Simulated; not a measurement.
# FeS₂: states at the band edges and the Seebeck coefficient

Marcasite (FeS₂) (space group Pnnm, No. 58), a = 4.440 Å, b = 5.390 Å and c = 3.370 Å. Bands from the unnamed code (PBE and spin–orbit coupling, 10 × 8 × 14 k-points) were interpolated to a fine mesh. Transport follows from them with one relaxation time τ for all states and with bands that stay as they are when carriers are added. The cell is the measured one.

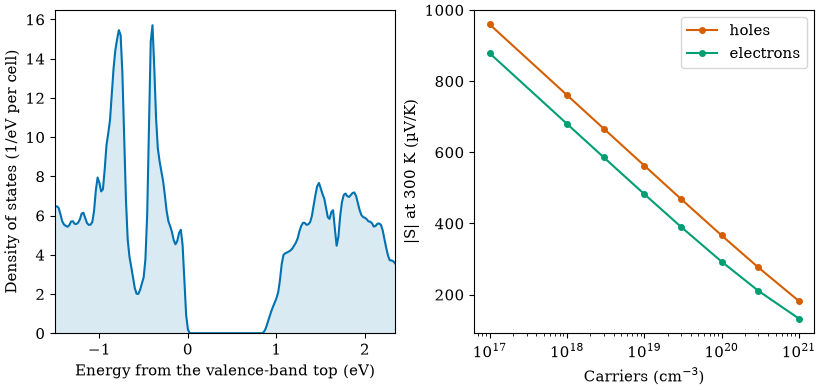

The computed gap is 0.86 eV; gaps from PBE are as a rule too small. Within 0.3 eV of the edges of the gap the cell has 1.5 states below and 0.68 above, both spins counted. Where an edge holds more states, the same number of carriers leaves the Fermi level further out of the band, so |S| is larger for holes: 367 against 293 µV/K for electrons at 10²⁰ cm⁻³.

Wall times in the study that this comes from, which may hold more runs than are used here (unnamed code, PBE, spin-orbit, FeS2, 6 atoms, k-mesh 6×6×8, cutoff 420 eV), all on 4 threads of Arm Neoverse V1, shared host:

| run | dense mesh | runs | wall time |
| --- | --- | --- | --- |
| SCF | – | 1 | 37 s |
| SCF, dense-mesh levels and bands, from a saved state | 10×8×14 | 1 | 2.8 min |
| SCF and states at listed k-points, from a saved state | – | 3 | 43 s to 2.6 min each |
